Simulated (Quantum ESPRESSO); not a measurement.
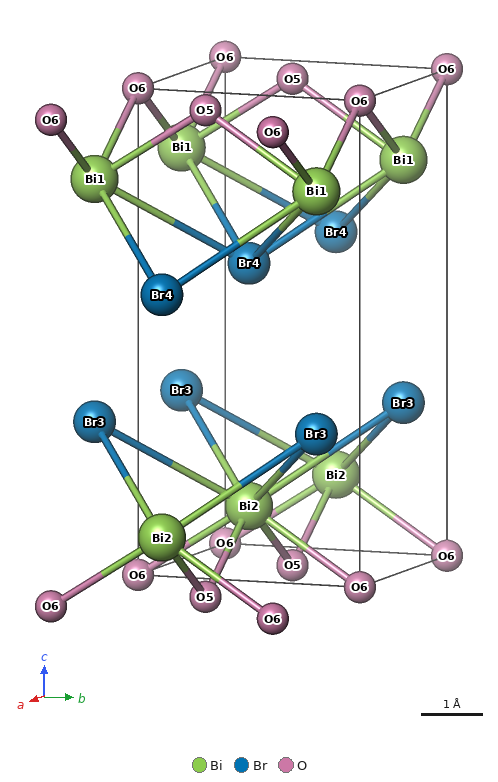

Figure 1. The input geometry (ball-and-stick view of the cell of the calculation, repeated 2 × 1 × 1, seen slightly off an axis; atoms are numbered from 1 in the order of the input). An atom can appear more than once, as a periodic image.

## Band-structure run, with input and output: BiBrO (part 1 of 2)

The run: band-structure run of BiBrO (6 atoms in the cell). Method and program: Kohn-Sham DFT of a periodic cell, LDA, PseudoDojo 0.4.1 SR LDA standard, no spin polarisation (Quantum ESPRESSO 7.5).

The structure derives from an entry of the Crystallography Open Database.

Output:
```
This program is part of the open-source Quantum ESPRESSO suite
     for quantum simulation of materials; please cite
         "P. Giannozzi et al., J. Phys.:Condens. Matter 21 395502 (2009);
         "P. Giannozzi et al., J. Phys.:Condens. Matter 29 465901 (2017);
         "P. Giannozzi et al., J. Chem. Phys. 152 154105 (2020);
          URL
     in publications or presentations arising from this work. More details at

     Message from routine setup:
     using ibrav=0 with symmetry is DISCOURAGED, use correct ibrav instead

     K-points division:     npool     =       2
     Subspace diagonalization in iterative solution of the eigenvalue problem:
     a serial algorithm will be used

     G-vector sticks info
     --------------------
     sticks:   dense  smooth     PW     G-vecs:    dense   smooth      PW
     Sum        1473    1473    421                87033    87033   13019

     Using Slab Decomposition

     bravais-lattice index     =            0
     lattice parameter (alat)  =       8.0000  a.u.
     unit-cell volume          =     835.8571 (a.u.)^3
     number of atoms/cell      =            6
     number of atomic types    =            3
     number of electrons       =        56.00
     number of Kohn-Sham states=           38
     kinetic-energy cutoff     =      84.0000  Ry
     charge density cutoff     =     336.0000  Ry
     scf convergence threshold =      1.2E-09
     mixing beta               =       0.5000
     number of iterations used =            8  plain     mixing
     Exchange-correlation= SLA  PW   NOGX NOGC
                           (   1   4   0   0   0   0   0)

     celldm(1)=   8.000000  celldm(2)=   0.000000  celldm(3)=   0.000000
     celldm(4)=   0.000000  celldm(5)=   0.000000  celldm(6)=   0.000000

     crystal axes: (cart. coord. in units of alat)
               a(1) = (   0.925021   0.000000   0.000000 )
               a(2) = (   0.000000   0.925021   0.000000 )
               a(3) = (   0.000000   0.000000   1.907915 )

     reciprocal axes: (cart. coord. in units 2 pi/alat)
               b(1) = (  1.081057  0.000000  0.000000 )
               b(2) = (  0.000000  1.081057  0.000000 )
               b(3) = (  0.000000  0.000000  0.524132 )

     PseudoPot. # 1 for Bi read from file:
     Bi.upf
     Pseudo is Norm-conserving + core correction, Zval = 15.0
     Generated using ONCVPSP code by D. R. Hamann
     Using radial grid of 1454 points,  6 beta functions with:
                l(1) =   0
                l(2) =   0
                l(3) =   1
                l(4) =   1
                l(5) =   2
                l(6) =   2

     PseudoPot. # 2 for Br read from file:
     Br.upf
     Pseudo is Norm-conserving + core correction, Zval =  7.0
     Generated using ONCVPSP code by D. R. Hamann
     Using radial grid of 1084 points,  6 beta functions with:
                l(1) =   0
                l(2) =   0
                l(3) =   1
                l(4) =   1
                l(5) =   2
                l(6) =   2

     PseudoPot. # 3 for O  read from file:
     O.upf
     Pseudo is Norm-conserving + core correction, Zval =  6.0
     Generated using ONCVPSP code by D. R. Hamann
     Using radial grid of  926 points,  5 beta functions with:
                l(1) =   0
                l(2) =   0
                l(3) =   1
                l(4) =   1
                l(5) =   2

     atomic species   valence    mass     pseudopotential
     Bi               15.00   208.98040     Bi( 1.00)
     Br                7.00    79.90400     Br( 1.00)
     O                 6.00    15.99900     O ( 1.00)

     16 Sym. Ops., with inversion, found ( 8 have fractional translation)

   Cartesian axes

     site n.     atom                  positions (alat units)
         1        Bi     tau(   1) = (   0.4625105   0.0000000   1.6140959  )
         2        Bi     tau(   2) = (   0.0000000   0.4625105   0.2938189  )
         3        Br     tau(   3) = (   0.4625105   0.0000000   0.6620464  )
         4        Br     tau(   4) = (   0.0000000   0.4625105   1.2458683  )
         5        O      tau(   5) = (   0.4625105   0.4625105   0.0000000  )
         6        O      tau(   6) = (   0.0000000   0.0000000   0.0000000  )

     number of k points=    30  Fermi-Dirac smearing, width (Ry)=  0.0037
                       cart. coord. in units 2pi/alat
        k(    1) = (   0.0000000   0.0000000   0.0000000), wk =   0.0102041
        k(    2) = (   0.0000000   0.0000000   0.1310331), wk =   0.0204082
        k(    3) = (   0.0000000   0.0000000  -0.2620662), wk =   0.0102041
        k(    4) = (   0.0000000   0.1544367   0.0000000), wk =   0.0408163
        k(    5) = (   0.0000000   0.1544367   0.1310331), wk =   0.0816327
        k(    6) = (   0.0000000   0.1544367  -0.2620662), wk =   0.0408163
        k(    7) = (   0.0000000   0.3088733   0.0000000), wk =   0.0408163
        k(    8) = (   0.0000000   0.3088733   0.1310331), wk =   0.0816327
        k(    9) = (   0.0000000   0.3088733  -0.2620662), wk =   0.0408163
        k(   10) = (   0.0000000   0.4633100   0.0000000), wk =   0.0408163
        k(   11) = (   0.0000000   0.4633100   0.1310331), wk =   0.0816327
        k(   12) = (   0.0000000   0.4633100  -0.2620662), wk =   0.0408163
        k(   13) = (   0.1544367   0.1544367   0.0000000), wk =   0.0408163
        k(   14) = (   0.1544367   0.1544367   0.1310331), wk =   0.0816327
        k(   15) = (   0.1544367   0.1544367  -0.2620662), wk =   0.0408163
        k(   16) = (   0.1544367   0.3088733   0.0000000), wk =   0.0816327
        k(   17) = (   0.1544367   0.3088733   0.1310331), wk =   0.1632653
        k(   18) = (   0.1544367   0.3088733  -0.2620662), wk =   0.0816327
        k(   19) = (   0.1544367   0.4633100   0.0000000), wk =   0.0816327
        k(   20) = (   0.1544367   0.4633100   0.1310331), wk =   0.1632653
        k(   21) = (   0.1544367   0.4633100  -0.2620662), wk =   0.0816327
        k(   22) = (   0.3088733   0.3088733   0.0000000), wk =   0.0408163
        k(   23) = (   0.3088733   0.3088733   0.1310331), wk =   0.0816327
        k(   24) = (   0.3088733   0.3088733  -0.2620662), wk =   0.0408163
        k(   25) = (   0.3088733   0.4633100   0.0000000), wk =   0.0816327
        k(   26) = (   0.3088733   0.4633100   0.1310331), wk =   0.1632653
        k(   27) = (   0.3088733   0.4633100  -0.2620662), wk =   0.0816327
        k(   28) = (   0.4633100   0.4633100   0.0000000), wk =   0.0408163
        k(   29) = (   0.4633100   0.4633100   0.1310331), wk =   0.0816327
        k(   30) = (   0.4633100   0.4633100  -0.2620662), wk =   0.0408163

     Dense  grid:    87033 G-vectors     FFT dimensions: (  48,  48,  90)

     Initial potential from superposition of free atoms

     starting charge      55.9986, renormalised to      56.0000
     Starting wfcs are   34 randomized atomic wfcs +    4 random wfcs

     Self-consistent Calculation

     iteration #  1     ecut=    84.00 Ry     beta= 0.50
     Davidson diagonalization with overlap
     ethr =  1.00E-02,  avg # of iterations =  7.7

     total energy              =    -456.55164477 Ry
     estimated scf accuracy    <       1.21176800 Ry

     iteration #  2     ecut=    84.00 Ry     beta= 0.50
     Davidson diagonalization with overlap
     ethr =  2.16E-03,  avg # of iterations =  2.1

     total energy              =    -456.65048049 Ry
     estimated scf accuracy    <       1.86599997 Ry

     iteration #  3     ecut=    84.00 Ry     beta= 0.50
     Davidson diagonalization with overlap
     ethr =  2.16E-03,  avg # of iterations =  2.1

     total energy              =    -457.00440795 Ry
     estimated scf accuracy    <       0.25592689 Ry

     iteration #  4     ecut=    84.00 Ry     beta= 0.50
     Davidson diagonalization with overlap
     ethr =  4.57E-04,  avg # of iterations =  2.4

     total energy              =    -457.03076595 Ry
     estimated scf accuracy    <       0.01102987 Ry

     iteration #  5     ecut=    84.00 Ry     beta= 0.50
     Davidson diagonalization with overlap
     ethr =  1.97E-05,  avg # of iterations =  4.6

     total energy              =    -457.03282784 Ry
     estimated scf accuracy    <       0.00525777 Ry

     iteration #  6     ecut=    84.00 Ry     beta= 0.50
     Davidson diagonalization with overlap
     ethr =  9.39E-06,  avg # of iterations =  1.3

     total energy              =    -457.03353766 Ry
     estimated scf accuracy    <       0.00001901 Ry

     iteration #  7     ecut=    84.00 Ry     beta= 0.50
     Davidson diagonalization with overlap
     ethr =  3.39E-08,  avg # of iterations =  3.4

     total energy              =    -457.03354710 Ry
     estimated scf accuracy    <       0.00000285 Ry

     iteration #  8     ecut=    84.00 Ry     beta= 0.50
     Davidson diagonalization with overlap
     ethr =  5.09E-09,  avg # of iterations =  2.0

     total energy              =    -457.03354648 Ry
     estimated scf accuracy    <       0.00000518 Ry

     iteration #  9     ecut=    84.00 Ry     beta= 0.50
     Davidson diagonalization with overlap
     ethr =  5.09E-09,  avg # of iterations =  2.0

     total energy              =    -457.03354739 Ry
     estimated scf accuracy    <       0.00000014 Ry

     iteration # 10     ecut=    84.00 Ry     beta= 0.50
     Davidson diagonalization with overlap
     ethr =  2.43E-10,  avg # of iterations =  1.8

     total energy              =    -457.03354739 Ry
     estimated scf accuracy    <       0.00000002 Ry

     iteration # 11     ecut=    84.00 Ry     beta= 0.50
     Davidson diagonalization with overlap
     ethr =  3.93E-11,  avg # of iterations =  2.0

     End of self-consistent calculation

          k = 0.0000 0.0000 0.0000 ( 10817 PWs)   bands (ev):

   -14.6762 -14.4904 -14.4904 -14.4775 -14.4675 -14.4421 -14.4153 -14.4153
   -14.4129 -14.3829 -11.0851  -8.4196  -6.3229  -6.1163  -2.3339   0.0457
     2.5539   2.5539   5.3894   5.5295   5.5295   5.6321   6.2039   6.3291
     6.3291   6.6015   6.6015   6.6613   9.6127  10.5214  12.1993  12.1993
    13.8662  13.8662  14.1637  15.3478  15.6435  16.3016

          k = 0.0000 0.0000 0.1310 ( 10877 PWs)   bands (ev):

   -14.6762 -14.4904 -14.4904 -14.4775 -14.4676 -14.4421 -14.4153 -14.4153
   -14.4129 -14.3829 -11.0843  -8.4196  -6.4335  -5.9931  -2.3410   0.0207
     2.5590   2.5590   5.3891   5.4939   5.5009   5.5009   6.1964   6.1964
     6.3048   6.7873   6.7873   6.9393   9.4853  10.1518  12.1112  12.1112
    13.9050  13.9050  14.2921  15.4012  15.8301  16.9331

          k = 0.0000 0.0000-0.2621 ( 10852 PWs)   bands (ev):

   -14.6762 -14.4904 -14.4904 -14.4775 -14.4676 -14.4421 -14.4154 -14.4154
   -14.4129 -14.3829 -11.0835  -8.4196  -6.5013  -5.9125  -2.3482  -0.0040
     2.5641   2.5641   5.3888   5.3928   5.4709   5.4709   6.1263   6.1263
     6.4064   6.9128   6.9128   7.2144   9.4296   9.7012  12.0262  12.0262
    13.9398  13.9398  14.4962  15.0939  16.9258  17.1558

          k = 0.0000 0.1544 0.0000 ( 10871 PWs)   bands (ev):

   -14.6706 -14.4884 -14.4883 -14.4691 -14.4662 -14.4422 -14.4360 -14.4305
   -14.4025 -14.3852 -10.9395  -8.5155  -6.2558  -6.0540  -2.4326  -0.2290
     2.5886   2.6888   4.7755   5.3764   5.4363   5.5050   5.5768   6.3970
     6.6006   6.6559   6.9089   6.9565  10.2937  10.8464  11.7811  12.1039
    13.1809  13.6814  14.9547  15.5010  16.0727  16.9465

          k = 0.0000 0.1544 0.1310 ( 10872 PWs)   bands (ev):

   -14.6706 -14.4883 -14.4883 -14.4690 -14.4662 -14.4421 -14.4361 -14.4305
   -14.4025 -14.3852 -10.9387  -8.5155  -6.3536  -5.9476  -2.4262  -0.2645
     2.5698   2.6934   4.8336   5.3624   5.3950   5.4328   5.7999   6.2595
     6.5396   6.7555   6.8252   7.1319  10.1826  10.5541  11.9730  12.0699
    13.1332  13.6587  14.9477  15.9393  16.0119  17.3972

          k = 0.0000 0.1544-0.2621 ( 10870 PWs)   bands (ev):

   -14.6705 -14.4883 -14.4883 -14.4690 -14.4662 -14.4421 -14.4361 -14.4306
   -14.4025 -14.3852 -10.9379  -8.5155  -6.4153  -5.8772  -2.4196  -0.3000
     2.5514   2.6980   4.8994   5.3478   5.3740   5.3829   6.1355   6.1805
     6.2019   6.9169   6.9370   7.1033  10.0643  10.3549  12.0352  12.0813
    13.0812  13.6368  14.9599  15.9202  16.9187  17.3043

          k = 0.0000 0.3089 0.0000 ( 10856 PWs)   bands (ev):

   -14.6569 -14.5180 -14.4829 -14.4814 -14.4527 -14.4482 -14.4453 -14.4224
   -14.3966 -14.3902 -10.5347  -8.8222  -6.0866  -5.9160  -2.5538  -0.9476
     2.7220   3.0732   4.0646   4.7861   4.8385   4.9366   5.7322   6.5745
     6.7889   6.8466   7.0467   7.2801  11.2693  11.6443  11.6468  11.9293
    12.3677  13.1145  15.6326  16.2558  16.7139  17.1919

          k = 0.0000 0.3089 0.1310 ( 10873 PWs)   bands (ev):

   -14.6569 -14.5180 -14.4829 -14.4815 -14.4528 -14.4483 -14.4452 -14.4223
   -14.3966 -14.3902 -10.5340  -8.8222  -6.1500  -5.8527  -2.5285  -0.9852
     2.7053   3.0766   4.1866   4.6331   4.8539   4.9342   5.9519   6.4686
     6.7810   6.8997   6.9249   7.2428  11.3331  11.4170  11.8239  11.9801
    12.2776  13.0427  15.9697  16.1574  16.9551  17.4893

          k = 0.0000 0.3089-0.2621 ( 10854 PWs)   bands (ev):

   -14.6569 -14.5180 -14.4829 -14.4816 -14.4528 -14.4483 -14.4451 -14.4223
   -14.3966 -14.3902 -10.5332  -8.8221  -6.1935  -5.8093  -2.5019  -1.0237
     2.6880   3.0799   4.3592   4.5686   4.7348   4.9318   6.3116   6.4013
     6.5645   6.7975   6.9720   7.2185  11.2763  11.4389  12.0281  12.0285
    12.0396  12.9618  16.0171  16.5981  17.0568  17.8467

          k = 0.0000 0.4633 0.0000 ( 10892 PWs)   bands (ev):

   -14.6321 -14.5853 -14.4748 -14.4714 -14.4636 -14.4611 -14.4187 -14.4092
   -14.3949 -14.3937  -9.9569  -9.3358  -5.9065  -5.8338  -2.3784  -1.7835
     2.9678   3.3976   3.6469   4.3117   4.4839   4.5603   6.0677   6.5559
     6.7753   6.8666   7.1621   7.2796  11.4308  11.8032  11.9614  12.4053
    12.4892  12.5299  15.7474  16.2447  16.3262  16.5144

          k = 0.0000 0.4633 0.1310 ( 10862 PWs)   bands (ev):

   -14.6321 -14.5853 -14.4748 -14.4715 -14.4636 -14.4612 -14.4186 -14.4092
   -14.3949 -14.3937  -9.9564  -9.3355  -5.9286  -5.8168  -2.3598  -1.7960
     3.0256   3.5117   3.6487   4.2846   4.3120   4.4274   6.2486   6.5444
     6.7342   6.8991   7.1245   7.3349  11.3702  11.7267  12.0160  12.3855
    12.3882  12.5030  16.1098  16.4669  16.5885  16.7517

          k = 0.0000 0.4633-0.2621 ( 10864 PWs)   bands (ev):

   -14.6321 -14.5853 -14.4749 -14.4716 -14.4636 -14.4612 -14.4185 -14.4091
   -14.3949 -14.3937  -9.9559  -9.3353  -5.9454  -5.8050  -2.3404  -1.8093
     3.0944   3.6505   3.6821   4.1487   4.1820   4.3124   6.4360   6.5312
     6.7052   6.9195   7.0734   7.3806  11.3386  11.6234  12.0818  12.2971
    12.3600  12.4699  16.5583  16.6894  16.8781  17.1464

          k = 0.1544 0.1544 0.0000 ( 10857 PWs)   bands (ev):

   -14.6670 -14.4852 -14.4834 -14.4801 -14.4634 -14.4543 -14.4374 -14.4143
   -14.4117 -14.3880 -10.8005  -8.5905  -6.1929  -5.9967  -2.5282  -0.4742
     2.3847   3.0443   4.5372   4.8906   5.1656   5.4563   5.8701   5.9714
     6.6190   6.7920   7.1166   7.2053  10.7645  11.1643  11.1664  12.5393
    13.0300  13.2131  15.3969  15.5422  16.5440  16.8533

          k = 0.1544 0.1544 0.1310 ( 10858 PWs)   bands (ev):

   -14.6670 -14.4852 -14.4834 -14.4801 -14.4633 -14.4543 -14.4374 -14.4143
   -14.4117 -14.3880 -10.7997  -8.5905  -6.2787  -5.9055  -2.5142  -0.5109
     2.3677   3.0547   4.4944   4.8249   5.1862   5.7673   5.8696   6.0211
     6.6164   6.7988   6.8487   7.2194  10.6112  10.9135  11.5378  12.4181
    13.0753  13.1154  15.4011  15.9935  16.5419  17.2304

          k = 0.1544 0.1544-0.2621 ( 10868 PWs)   bands (ev):
```

Cost: the LDA band structure behind this (6 atoms in its input) took 4.4 min (wall time) on 2 MPI ranks of Arm Neoverse V2. The host was shared with other jobs.
